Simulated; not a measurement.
# Lattice vibrations of Si along high-symmetry lines

Si (space group Fd3̄m, No. 227), with a = 5.400 Å. The phonons were computed with LDA in Quantum ESPRESSO and phonopy from the forces in 3 × 3 × 3 supercells with displaced atoms, at the computed lattice constants.

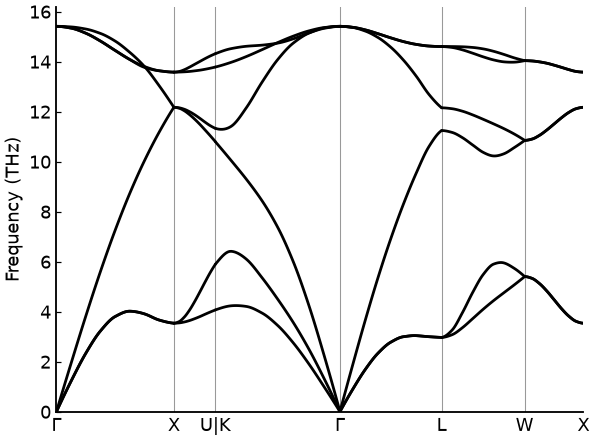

**What do the slopes of the acoustic branches at Γ tell?** The slopes of the acoustic branches next to Γ give speeds of sound towards X of 5.3 km/s for the two transverse waves and 8.4 km/s for the longitudinal one.

**How many atoms does the primitive cell hold, judging by the number of branches?** Two: there are 6 branches, three for each atom.

**Which of the acoustic branches coincide along a line from Γ?** Along Γ–X, for example, the two lowest branches coincide: they are the transverse acoustic pair, which reaches 3.54 THz at X.

**What is the highest frequency on the path, in THz and in cm⁻¹?** 15.41 THz, which is 514 cm⁻¹.

The crystal structure behind this run, an ordinary form of Si, was measured under non-ambient conditions.

Measured cost of this study's runs, whether or not they are used above (Quantum ESPRESSO's pw.x, LDA, Si, cutoff 40 Ry), all on 8 MPI ranks of Arm Neoverse V2, shared host:

| run | atoms | k-mesh | supercell | wall time |
| --- | --- | --- | --- | --- |
| SCF | 2 | 6×6×6 | – | 1.1 s |
| cell relaxation | 2 | 10×10×10 | – | 4.2 s |
| SCF | 2 | 12×12×12 | – | 1.9 s |
| SCF | 54 in the unit cell | 3×3×3 | 3×3×3 | 12 min |

[This study's Quantum ESPRESSO runs used version 7.5.]
